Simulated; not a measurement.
# Optical spectrum of CaH2S2 (model structure), level by level

How far do the settings move the optical read-outs of CaH2S2 (model structure)? The structure is a model built here, which may or may not match a known phase.

Calculated with an electronic-structure code; DFT, PBE, plane-wave PAW, default files, scalar-relativistic, independent-particle optical response without local fields.

## 1. The starting structure

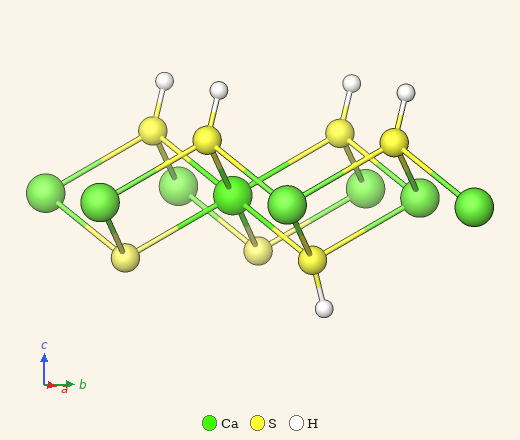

Start, viewed from the side, with the c axis up; calcium green, sulfur yellow, hydrogen white. Some periodic images of atoms are drawn too.

The cell holds 5 atoms: 1 Ca, 2 S and 2 H. Its edges and angles: a = 4.323 Å, b = 4.323 Å, c = 33.654 Å, α = 90.0°, β = 90.0°, γ = 59.2°. All O replaced by S in a single layer of CaH2O2. Vacuum lies along c. The height across the vacuum is the one that the program set for its solve, not the one typed.

## 2. Relaxation

The structure was built or cut out here, so it is relaxed before any spectrum is computed.

This step: DFT, PBE, plane-wave PAW, default files, scalar-relativistic, relaxation.

The input, input.yaml:

```yaml
crystal:
  lattice:
    - [4.32261163, 0.0, 0.0]
    - [2.21079506, 3.71447931, 0.0]
    - [0.0, 0.0, 20.14121473]
  atoms:
    - { symbol: Ca, position: [0.32933318, 0.33209018, 0.5] }
    - { symbol: S, position: [0.0, 0.0, 0.56762502] }
    - { symbol: S, position: [0.66142336, 0.66142336, 0.43237498] }
    - { symbol: H, position: [0.91172372, 0.08850572, 0.62230956] }
    - { symbol: H, position: [0.57291764, 0.74969964, 0.37769044] }
  periodic: [true, true, false]
kpoints:
  mp_grid: { grid: [7, 7, 1] }
scf:
  occupations: { method: fermi_dirac, width: 0.05 }
hamiltonian:
  xc: pbe
  pseudopotentials: { kind: paw }
output:
  forces: true
  stress: true
relax:
  f_tol: 0.02
  max_steps: 50
  cell: {}
```

Command:

```bash
dft run input.yaml --threads 4 --pin off --max-ram 8192MiB --backend cpu --events-out ev --progress --plain --runs-dir out
```

Numbers of over 12 decimals in the logs are rounded to 6 here.

Output:

```text
[...]
cell:  # Å, volume = 566.8582 Å³
    - [4.418526, -0.014885, 0]
    - [2.247060, 3.804512, 0]
    - [0, 0, 33.653852]
  atoms:
    - { symbol: Ca, position: [0.295174, 0.366249, 0.299241] }
    - { symbol: S, position: [-0.037040, 0.034085, 0.338240] }
    - { symbol: S, position: [0.627339, 0.698464, 0.260242] }
    - { symbol: H, position: [0.961255, 0.032753, 0.378334] }
    - { symbol: H, position: [0.628671, 0.700169, 0.220148] }
[key lines of the parts left out:]
SCF converged after 6 iterations
Free energy (F): -3657.255433 eV
Fermi energy:    -3.261675 eV
P = ½ c Tr σ = 0.0155 N/m
```

The job ended after 23 s (4 threads of Intel Xeon Platinum 8375C at 2.90GHz (Ice Lake), shared host; peak memory 0.81 GiB).

With the open boundary the program solves in a cell lengthened to 33.7 Å along the normal; volumes below are of that cell.

Step by step:

| step | energy less that of the first step (eV) | largest force component (eV/Å) | volume (Å³) |
| --- | --- | --- | --- |
| 1 | 0.0000 | 7.2773 | 540.35 |
| 2 | -1.1260 | 1.8811 | 545.72 |
| 3 | -1.1271 | 1.5268 | 549.80 |
| 4 | -1.2437 | 0.2087 | 547.94 |
| 5 | -1.2489 | 0.1175 | 549.19 |
| 6 | -1.2546 | 0.1333 | 552.83 |
| 7 | -1.2615 | 0.0077 | 564.56 |
| 8 | -1.2618 | 0.0011 | 566.86 |
| 9* | -1.2635 | 0.0013 | 566.86 |

Relaxation steps marked * repeat the geometry before them on a plane-wave basis chosen anew for their cell, so energy and pressure can jump there.

The run keeps the 2 symmetry operations that it works with, so distortions that break them were not tested.

| cell as run | before | after | change |
| --- | --- | --- | --- |
| a (Å) | 4.323 | 4.419 | +2.2 % |
| b (Å) | 4.323 | 4.419 | +2.2 % |
| γ (°) | 59.24 | 59.63 | +0.7 % |

The atoms that moved most (Å, along periodic axes as changes of fractional coordinates times the final cell, across vacuum about the mean position):

| atom | dx | dy | dz | length |
| --- | --- | --- | --- | --- |
| H5 | 0.135 | -0.189 | -0.198 | 0.306 |
| H4 | 0.094 | -0.213 | 0.198 | 0.306 |
| S3 | -0.067 | 0.141 | 0.050 | 0.164 |
| S2 | -0.087 | 0.130 | -0.050 | 0.164 |
| Ca1 | -0.074 | 0.130 | 0.000 | 0.150 |

The relaxation ends with a largest force component of 0.0013 eV/Å.

## 3. Spectrum

With the density converged, the vertical transitions are summed over the zone.

This step: DFT, PBE, plane-wave PAW, default files, scalar-relativistic, independent-particle optical response without local fields.

The input, input.yaml:

```yaml
crystal:
  lattice:
    - [4.4185257886, -0.0148848016, 0.0]
    - [2.2470595394, 3.8045124692, 0.0]
    - [0.0, 0.0, 20.32]
  atoms:
    - { symbol: Ca, position: [0.2951739855, 0.3662493745, 0.5] }
    - { symbol: S, position: [-0.0370401479, 0.0340846297, 0.5645893354] }
    - { symbol: S, position: [0.6273387303, 0.6984635079, 0.4354106646] }
    - { symbol: H, position: [0.9612547189, 0.0327527468, 0.6309929838] }
    - { symbol: H, position: [0.6286706132, 0.7001686411, 0.3690070162] }
kpoints:
  mp_grid: { grid: [7, 7, 1] }
scf:
  occupations: { method: fixed }
hamiltonian:
  xc: pbe
  pseudopotentials: { kind: paw }
output:
  optics:
    e_range: [0, 15]
    de: 0.05
    sigma: 0.1
    nscf_kmesh: { grid: [10, 10, 1] }
    bands: { spectra_wanted_up_to: 15 }
```

Output:

```text
[...]
Crystal: 5 atoms, lattice volume = 342.266 Å³
Basis set: ecut = 420 eV, 6729 PW (Γ)
Bands: 17, of which v1, the nominal top of the filled ones, is band 12 counted from 1 (11 counted from 0)
[...]
k-points: 16 of 49 (time reversal used)
[...]
SCF 1 converged in 9 iterations: F = -3657.255510 eV  dr2 = 2.16e-12
[...]
SCF converged after 9 iterations
Free energy (F): -3657.255510 eV
[...]
Fermi energy:    -3.060721 eV
[...]
(head of the table of spectra)
# eps_inf(xx yy zz) = 1.798695 1.798096 1.765705
# eps_inf_bands = all
# eps_inf_summed_bands(xx yy zz) = 1.793427 1.792824 1.762348
# eps_inf_completed(xx yy zz) = 1.798695 1.798096 1.765705
# k_sum = mesh_cells
# eps2_relative_error = 0.0011
# eps_inf_relative_error = 0.0043
# f_sum_n_eff(xx yy zz) = 18.246317 18.244490 18.879766 of n_electrons = 24.000000
# f_sum_n_eff_momentum_only(xx yy zz) = 20.960086 20.958462 21.886855
# n_bands = 76
# n_bands_set_by = photon_energy
# valid_up_to_ev = 18.674524
# evaluated_top_ev = 61.650000
# all_electron_strengths = true
# band_completion = completed
# lanczos_steps = 6
# wanted_up_to_ev = 15.000000
# change_inside_cells = 0.0002 (estimated)
```

Elapsed: 29 s, on 4 threads; peak memory 1.6 GiB.

Read-outs, printed or worked out from the files:

```
static polarisability along x                         : 1.292 Å
onset (0.5 % absorbance, or the direct gap if higher) : 3.854 eV
strongest absorbance peak                             : 7.011 eV
peak absorbance                                       : 12.64 %
least direct gap on the mesh                          : 3.834 eV
bands summed                                          : 76
spectra valid up to                                   : 18.67 eV
program's estimate of the k-sum error in Im epsilon   : 0.11 %
electrons in the f-sum                                : 18.25
```

The absorbance of the free sheet has structure finer than the step of the table below, so its rows give means over 1 eV, whole bins alone (the curve runs from 0 to 15 eV). Peaks (eV: height): E ∥ x 5.8: 9.81, 7.0: 12.6, 7.5: 10.7, 8.3: 8.45, 9.4: 9.02, 10.2: 8.33, 13.2: 8.10; E ∥ y 5.7: 9.78, 7.0: 12.7, 7.5: 10.8, 8.3: 8.77, 9.4: 9.07, 10.2: 8.38, 13.2: 8.13.

The absorbance of the free sheet by photon energy; means over each step:

| photon energy (eV) | E ∥ x (%) | E ∥ y (%) |
| --- | --- | --- |
| 3 | 0 | 0 |
| 4 | 0.917 | 0.953 |
| 5 | 6.14 | 6.12 |
| 6 | 6.39 | 6.30 |
| 7 | 9.43 | 9.42 |
| 8 | 8.29 | 8.39 |
| 9 | 6.29 | 6.27 |
| 10 | 6.96 | 6.94 |
| 11 | 5.72 | 5.72 |
| 12 | 5.12 | 5.15 |
| 13 | 7.06 | 7.00 |
| 14 | 5.24 | 5.24 |

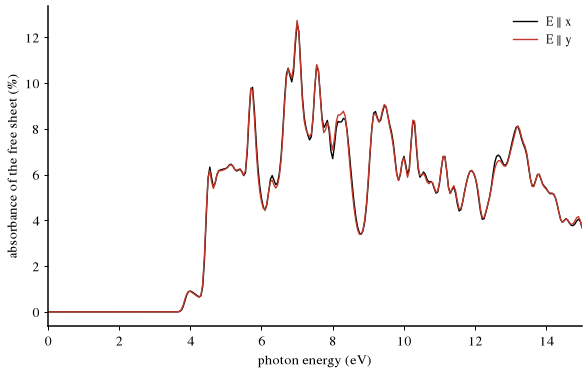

Absorbance of the free sheet against photon energy.

## 4. Biaxial strain, x -2.0 %, y -2.0 %

How does the response follow a deformation of the cell?

input.yaml, as its differences from that of step 3:

```diff
@@ -2,4 +2,4 @@
   lattice:
-    - [4.4185257886, -0.0148848016, 0.0]
-    - [2.2470595394, 3.8045124692, 0.0]
+    - [4.3301552728, -0.0145871056, 0.0]
+    - [2.2021183486, 3.7284222198, 0.0]
     - [0.0, 0.0, 20.32]
```

Output:

```text
[...]
Crystal: 5 atoms, lattice volume = 328.712 Å³
Basis set: ecut = 420 eV, 6433 PW (Γ)
Bands: 17, of which v1, the nominal top of the filled ones, is band 12 counted from 1 (11 counted from 0)
[...]
k-points: 16 of 49 (time reversal used)
[...]
SCF 1 converged in 9 iterations: F = -3657.234647 eV  dr2 = 4.97e-12
[...]
SCF converged after 9 iterations
Free energy (F): -3657.234647 eV
[...]
Fermi energy:    -2.913065 eV
[...]
(head of the table of spectra)
# eps_inf(xx yy zz) = 1.818037 1.817518 1.796941
# eps_inf_bands = all
# eps_inf_summed_bands(xx yy zz) = 1.812627 1.812104 1.793449
# eps_inf_completed(xx yy zz) = 1.818037 1.817518 1.796941
# k_sum = mesh_cells
# eps2_relative_error = 0.0010
# eps_inf_relative_error = 0.0042
# f_sum_n_eff(xx yy zz) = 18.249500 18.247711 18.870564 of n_electrons = 24.000000
# f_sum_n_eff_momentum_only(xx yy zz) = 20.985905 20.984104 21.891951
# n_bands = 74
# n_bands_set_by = photon_energy
# valid_up_to_ev = 18.758255
# evaluated_top_ev = 61.200000
# all_electron_strengths = true
# band_completion = completed
# lanczos_steps = 6
# wanted_up_to_ev = 15.000000
# change_inside_cells = 0.0002 (estimated)
```

It took 28 s on 4 threads; peak memory 1.6 GiB; 1.8 min of CPU time.

This step gave:

```
static polarisability along x                         : 1.323 Å
onset (0.5 % absorbance, or the direct gap if higher) : 3.841 eV
strongest absorbance peak                             : 7.184 eV
peak absorbance                                       : 12.69 %
least direct gap on the mesh                          : 3.784 eV
bands summed                                          : 74
spectra valid up to                                   : 18.76 eV
program's estimate of the k-sum error in Im epsilon   : 0.1 %
```

The atoms keep their fractional positions in the strained cell; they aren't relaxed.

The absorbance of the free sheet, E ∥ x has structure finer than the step of the table below, so its rows give means over 0.5 eV, whole bins alone (the curve runs from 0 to 15 eV). Peaks (eV: height): base run 5.75: 9.81, 7.00: 12.6, 7.55: 10.7, 8.30: 8.45, 9.45: 9.02, 10.25: 8.33, 13.20: 8.10; biaxial strain, x -2.0 %, y -2.0 % 5.80: 9.93, 7.20: 12.6, 7.75: 10.1, 8.20: 10.0, 9.80: 9.74, 10.45: 9.10, 13.35: 8.24.

The runs together, line E ∥ x. Absorbance of the free sheet, E ∥ x against photon energy; means over each step:

| photon energy (eV) | base run (%) | biaxial strain, x -2.0 %, y -2.0 % (%) |
| --- | --- | --- |
| 3.0 | 0 | 0 |
| 3.5 | 0.00533 | 0.0149 |
| 4.0 | 0.676 | 0.485 |
| 4.5 | 4.07 | 4.42 |
| 5.0 | 6.28 | 6.15 |
| 5.5 | 6.99 | 6.26 |
| 6.0 | 5.99 | 6.62 |
| 6.5 | 7.16 | 6.16 |
| 7.0 | 10.5 | 10.8 |
| 7.5 | 8.85 | 9.21 |
| 8.0 | 7.83 | 8.89 |
| 8.5 | 6.25 | 8.19 |
| 9.0 | 5.96 | 4.61 |
| 9.5 | 8.30 | 8.27 |
| 10.0 | 6.47 | 7.86 |
| 10.5 | 6.41 | 7.41 |
| 11.0 | 5.87 | 5.93 |
| 11.5 | 5.03 | 5.88 |
| 12.0 | 5.40 | 5.38 |
| 12.5 | 5.77 | 4.83 |
| 13.0 | 7.20 | 7.21 |
| 13.5 | 6.48 | 7.38 |
| 14.0 | 5.45 | 5.51 |
| 14.5 | 4.11 | 4.65 |

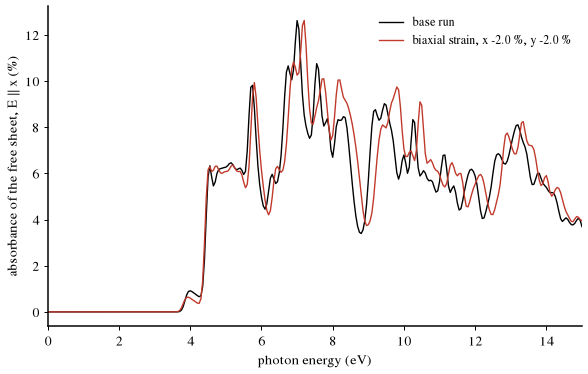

Absorbance of the free sheet, E ∥ x against photon energy.

The static polarisability goes from 1.29 to 1.32 Å, the least direct gap goes from 3.83 to 3.78 eV, the onset goes from 3.85 to 3.84 eV and the strongest peak goes from 7.01 to 7.18 eV, at about the same cost.

## 5. Functional PBEsol

Another local or semilocal functional on the same cell shows how much of the result is the choice of functional.

This step: DFT, PBEsol, plane-wave PAW, default files, scalar-relativistic, independent-particle optical response without local fields.

input.yaml, as its differences from that of step 4:

```diff
@@ -2,4 +2,4 @@
   lattice:
-    - [4.3301552728, -0.0145871056, 0.0]
-    - [2.2021183486, 3.7284222198, 0.0]
+    - [4.4185257886, -0.0148848016, 0.0]
+    - [2.2470595394, 3.8045124692, 0.0]
     - [0.0, 0.0, 20.32]
@@ -16,3 +16,3 @@
 hamiltonian:
-  xc: pbe
+  xc: pbesol
   pseudopotentials: { kind: paw }
```

Output:

```text
[...]
Crystal: 5 atoms, lattice volume = 342.266 Å³
Basis set: ecut = 420 eV, 6729 PW (Γ)
Bands: 17, of which v1, the nominal top of the filled ones, is band 12 counted from 1 (11 counted from 0)
[...]
k-points: 16 of 49 (time reversal used)
[...]
SCF 1 converged in 9 iterations: F = -3599.265400 eV  dr2 = 1.98e-12
[...]
SCF converged after 9 iterations
Free energy (F): -3599.265400 eV
[...]
Fermi energy:    -3.054057 eV
[...]
(head of the table of spectra)
# eps_inf(xx yy zz) = 1.823345 1.822801 1.778253
# eps_inf_bands = all
# eps_inf_summed_bands(xx yy zz) = 1.818142 1.817592 1.774928
# eps_inf_completed(xx yy zz) = 1.823345 1.822801 1.778253
# k_sum = mesh_cells
# eps2_relative_error = 0.0010
# eps_inf_relative_error = 0.0042
# f_sum_n_eff(xx yy zz) = 18.265778 18.263831 18.886014 of n_electrons = 24.000000
# f_sum_n_eff_momentum_only(xx yy zz) = 21.009225 21.007338 21.919659
# n_bands = 76
# n_bands_set_by = photon_energy
# valid_up_to_ev = 18.673070
# evaluated_top_ev = 61.400000
# all_electron_strengths = true
# band_completion = completed
# lanczos_steps = 6
# wanted_up_to_ev = 15.000000
# change_inside_cells = 0.0003 (estimated)
```

Wall time 29 s (4 threads); peak memory 1.6 GiB; 1.9 min of CPU time.

Read-outs, printed or worked out from the files:

| Property | Result |
| --- | --- |
| static polarisability along x | 1.331 Å |
| onset (0.5 % absorbance, or the direct gap if higher) | 3.847 eV |
| strongest absorbance peak | 7.010 eV |
| peak absorbance | 12.65 % |
| least direct gap on the mesh | 3.837 eV |
| bands summed | 76 |
| spectra valid up to | 18.67 eV |
| electrons in the f-sum | 18.27 |

The absorbance of the free sheet, E ∥ x has structure finer than the step of the table below, so its rows give means over 1 eV, whole bins alone (the curve runs from 0 to 15 eV). Peaks (eV: height): base run 5.8: 9.81, 7.0: 12.6, 7.5: 10.7, 8.3: 8.45, 9.4: 9.02, 10.2: 8.33, 13.2: 8.10; functional PBEsol 5.7: 9.07, 7.0: 12.6, 7.5: 10.7, 9.2: 8.85, 10.2: 8.31, 11.1: 7.00, 13.1: 8.55.

The runs together, line E ∥ x. Absorbance of the free sheet, E ∥ x against photon energy; means over each step:

| photon energy (eV) | base run (%) | functional PBEsol (%) |
| --- | --- | --- |
| 3 | 0 | 0 |
| 4 | 0.917 | 1.36 |
| 5 | 6.14 | 6.41 |
| 6 | 6.39 | 6.53 |
| 7 | 9.43 | 9.46 |
| 8 | 8.29 | 8.43 |
| 9 | 6.29 | 6.41 |
| 10 | 6.96 | 6.74 |
| 11 | 5.72 | 5.53 |
| 12 | 5.12 | 5.33 |
| 13 | 7.06 | 6.83 |
| 14 | 5.24 | 5.05 |

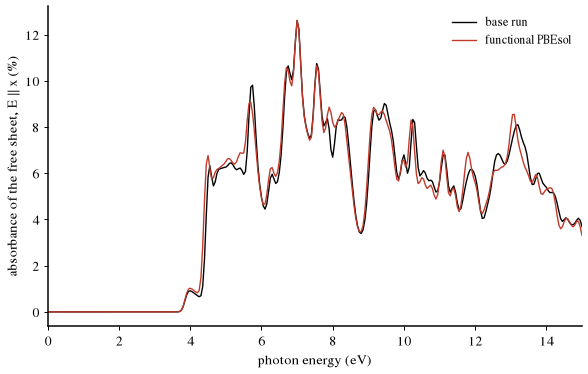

Absorbance of the free sheet, E ∥ x, plotted against photon energy.

The static polarisability goes from 1.29 to 1.33 Å, the least direct gap hardly moves (3.834 to 3.837 eV), the onset stays at 3.85 eV and the strongest peak stays at 7.01 eV, at about the same cost.

## 6. A changed input

In this try the input is made faulty on purpose, to show what that does.

This step: DFT, PBE, plane-wave PAW, default files, scalar-relativistic, independent-particle optical response without local fields.

input.yaml, as its differences from that of step 5:

```diff
@@ -15,4 +15,5 @@
   occupations: { method: fixed }
+  max_iter: 60
 hamiltonian:
-  xc: pbesol
+  xc: pbe
   pseudopotentials: { kind: paw }
@@ -25 +26,2 @@
     bands: { spectra_wanted_up_to: 15 }
+    scheme: lorentzian
```

Output:

```text
Error: YAML parse error: error: line 27 column 5: unknown variant `lorentzian`, expected one of fermi_dirac, gaussian, methfessel_paxton
  --> <input>:27:5
   |
25 |     nscf_kmesh: { grid: [10, 10, 1] }
26 |     bands: { spectra_wanted_up_to: 15 }
27 |     scheme: lorentzian
   |     ^ unknown variant `lorentzian`, expected one of fermi_dirac, gaussian, methfessel_paxton
```

Run time: 0.02 s. Hardware: 4 threads; peak memory 0.031 GiB.

The run ended with an error.

The program's message: “Error: YAML parse error: error: line 27 column 5: unknown variant `lorentzian`, expected one of fermi_dirac, gaussian, methfessel_paxton”

The change that led to it: output.optics.scheme = "lorentzian".

The base run's input doesn't have this fault.

## 7. Scissors of 0.5 eV

A scissors shift moves all empty bands up rigidly, as a cheap stand-in for the quasiparticle correction.

input.yaml, as its differences from that of step 6:

```diff
@@ -15,3 +15,2 @@
   occupations: { method: fixed }
-  max_iter: 60
 hamiltonian:
@@ -24,4 +23,4 @@
     sigma: 0.1
+    scissors: 0.5
     nscf_kmesh: { grid: [10, 10, 1] }
     bands: { spectra_wanted_up_to: 15 }
-    scheme: lorentzian
```

Output:

```text
[...]
Crystal: 5 atoms, lattice volume = 342.266 Å³
Basis set: ecut = 420 eV, 6729 PW (Γ)
Bands: 17, of which v1, the nominal top of the filled ones, is band 12 counted from 1 (11 counted from 0)
[...]
k-points: 16 of 49 (time reversal used)
[...]
SCF 1 converged in 9 iterations: F = -3657.255510 eV  dr2 = 2.16e-12
[...]
SCF converged after 9 iterations
Free energy (F): -3657.255510 eV
[...]
Fermi energy:    -3.060721 eV
[...]
(head of the table of spectra)
# eps_inf(xx yy zz) = 1.746434 1.745866 1.721290
# eps_inf_bands = all
# eps_inf_summed_bands(xx yy zz) = 1.740791 1.740220 1.717743
# eps_inf_completed(xx yy zz) = 1.746434 1.745866 1.721290
# k_sum = mesh_cells
# eps2_relative_error = 0.0011
# eps_inf_relative_error = 0.0044
# f_sum_n_eff(xx yy zz) = 18.169873 18.167619 18.830918 of n_electrons = 24.000000
# f_sum_n_eff_momentum_only(xx yy zz) = 20.842245 20.840078 21.820244
# n_bands = 72
# n_bands_set_by = photon_energy
# valid_up_to_ev = 18.792892
# evaluated_top_ev = 61.300000
# all_electron_strengths = true
# band_completion = completed
# lanczos_steps = 6
# wanted_up_to_ev = 15.000000
# change_inside_cells = 0.0003 (estimated)
```

Wall time 29 s (4 threads); peak memory 1.6 GiB; 1.9 min of CPU time.

Numbers from this step:

```
static polarisability along x                         : 1.207 Å
onset (0.5 % absorbance, or the direct gap if higher) : 4.343 eV
strongest absorbance peak                             : 7.511 eV
peak absorbance                                       : 13.42 %
least direct gap on the mesh                          : 4.334 eV
bands summed                                          : 72
spectra valid up to                                   : 18.79 eV
program's estimate of the k-sum error in Im epsilon   : 0.11 %
electrons in the f-sum                                : 18.17
```

The absorbance of the free sheet, E ∥ x has structure finer than the step of the table below, so its rows give means over 0.5 eV, whole bins alone (the curve runs from 0 to 15 eV). Peaks (eV: height): base run 5.75: 9.81, 7.00: 12.6, 7.55: 10.7, 8.30: 8.45, 9.45: 9.02, 10.25: 8.33, 13.20: 8.10; scissors of 0.5 eV 6.25: 10.6, 7.50: 13.4, 8.05: 11.4, 8.80: 8.91, 9.95: 9.45, 10.75: 8.70, 13.70: 8.38.

The runs together, line E ∥ x. Table of absorbance of the free sheet, E ∥ x by photon energy; means over each step:

| photon energy (eV) | base run (%) | scissors of 0.5 eV (%) |
| --- | --- | --- |
| 3.0 | 0 | 0 |
| 3.5 | 0.00533 | 0 |
| 4.0 | 0.676 | 0.00604 |
| 4.5 | 4.07 | 0.760 |
| 5.0 | 6.28 | 4.49 |
| 5.5 | 6.99 | 6.86 |
| 6.0 | 5.99 | 7.57 |
| 6.5 | 7.16 | 6.46 |
| 7.0 | 10.5 | 7.66 |
| 7.5 | 8.85 | 11.2 |
| 8.0 | 7.83 | 9.38 |
| 8.5 | 6.25 | 8.28 |
| 9.0 | 5.96 | 6.59 |
| 9.5 | 8.30 | 6.26 |
| 10.0 | 6.47 | 8.70 |
| 10.5 | 6.41 | 6.77 |
| 11.0 | 5.87 | 6.69 |
| 11.5 | 5.03 | 6.12 |
| 12.0 | 5.40 | 5.24 |
| 12.5 | 5.77 | 5.61 |
| 13.0 | 7.20 | 5.99 |
| 13.5 | 6.48 | 7.46 |
| 14.0 | 5.45 | 6.70 |
| 14.5 | 4.11 | 5.63 |

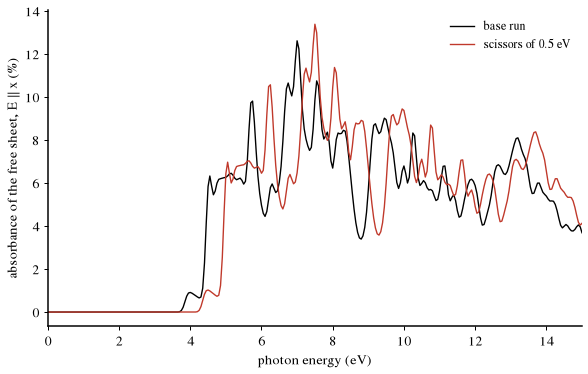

Absorbance of the free sheet, E ∥ x, plotted against photon energy.

The static polarisability goes from 1.29 to 1.21 Å, the least direct gap goes from 3.83 to 4.33 eV, the onset goes from 3.85 to 4.34 eV and the strongest peak goes from 7.01 to 7.51 eV, at about the same cost.

(Part 1 of 2 ends here.)

[Logs are printed without paths, hosts, clocks, repeated set-up lines and the standing remarks that a program may print on its own settings, such as how far it seeks lower states.]

[Hosts, paths, dates, database ids (printed as entryN), source tags and the programs' standing remarks are cut or masked in the printed files.]
